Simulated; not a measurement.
# Which transitions make the dielectric constant of MgTe?

MgTe, cubic, space group F4̄3m (No. 216), a = 6.464 Å. The response was computed with PBE, for independent particles, on a mesh of 10 × 10 × 10 k-points, with Gaussian lines of 0.25 eV full width.

All transitions between bands add to the electrons' share of the dielectric constant, ε∞, each weighted by the inverse of its energy.

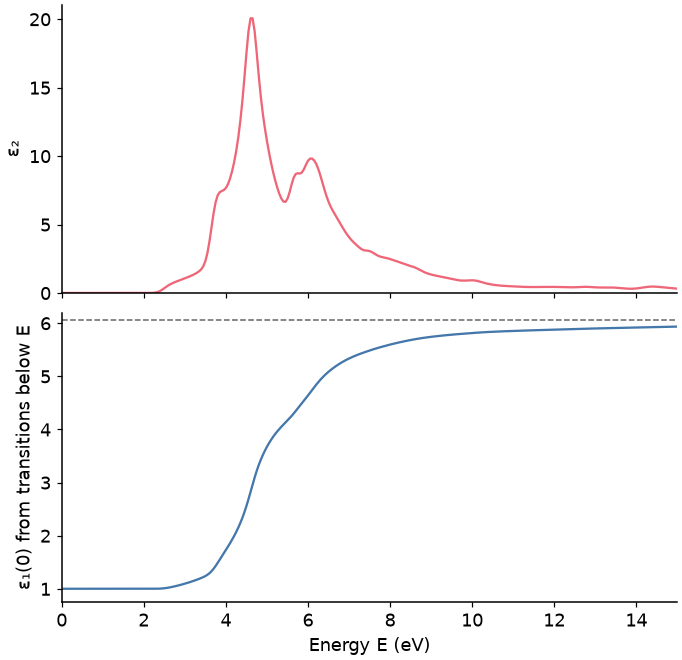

The lower curve adds up the transitions by ε₁(0) = 1 + (2/π) ∫ ε₂(E)/E dE, from zero to the energy on the axis. The dashed line marks where the run's own curve of ε₁ starts, 6.05. Half of what exceeds 1 is reached at 4.9 eV; transitions above 8 eV add 0.46. The integral ends at 5.93, so a small part comes from transitions beyond the plot. Weighted with E instead of 1/E, the same integral counts electrons: up to 15 eV it comes to 7.7 electrons for each MgTe.

Local fields, left out here, as a rule lower ε∞. The attraction between electron and hole is left out; it would move strength to lower energies. PBE as a rule gives too small a gap, while the missing spin–orbit coupling, sizeable for Te, as a rule widens it. This is not the usual form of MgTe, which has the space group P6₃mc.

The run (SCF and optical response, PBE, MgTe, 2 atoms, k-mesh 6×6×6, cutoff 420 eV, dense mesh 10×10×10) took 8.5 s on 4 threads of Arm Neoverse V2, shared host.
